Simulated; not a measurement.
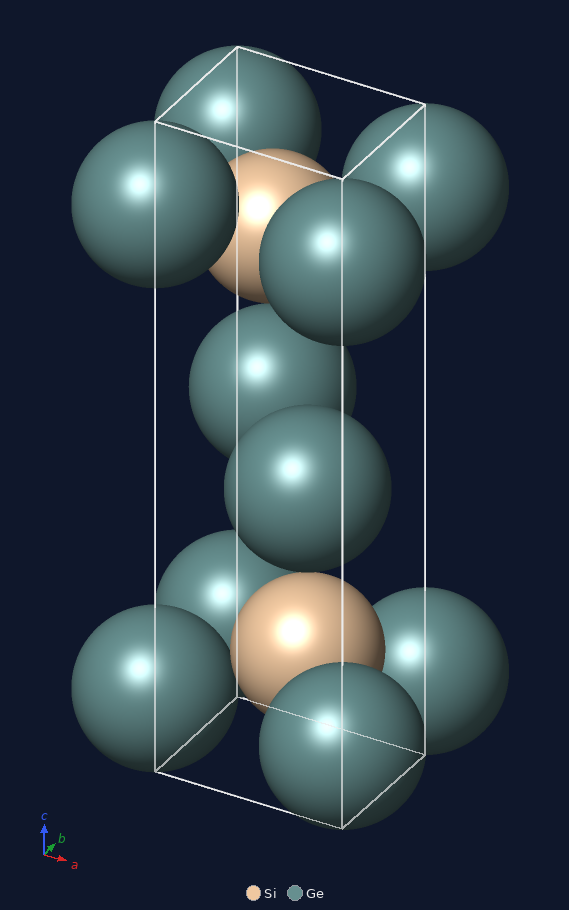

Crystal structure, space-filling style, seen from a general direction. The outline marks the conventional unit cell.

SiGe$_{2}$, space group P-3m1 (No. 164), a = 3.96 Å, b = 3.96 Å, c = 9.69 Å, α = 90.00°, β = 90.00°, γ = 120.00°.

Setup: DFT PBE, scalar-relativistic, plane waves, PAW; a cutoff energy of 420 eV, Brillouin-zone sampling on a 12×12×4 mesh, Gaussian smearing of 0.02 eV, no spin polarisation.

**What is the band gap, if any?**

A semiconductor at this level, with a gap of 0.54 eV on the k-mesh (the true edges may lie between mesh points, so the gap can be somewhat smaller).

The initial geometry was a structure type filled with these elements by a generator (whether the compound takes this form wasn't checked). It was relaxed at fixed volume with the program, DFT PBE, scalar-relativistic, plane waves, PAW.

Timing: the PBE fixed-volume relaxation behind this (6 atoms in its input) needed 59 s of wall time on one thread of Arm Neoverse V1, with a peak memory of 0.54 GiB. The host was shared with other jobs. The program was a development build.
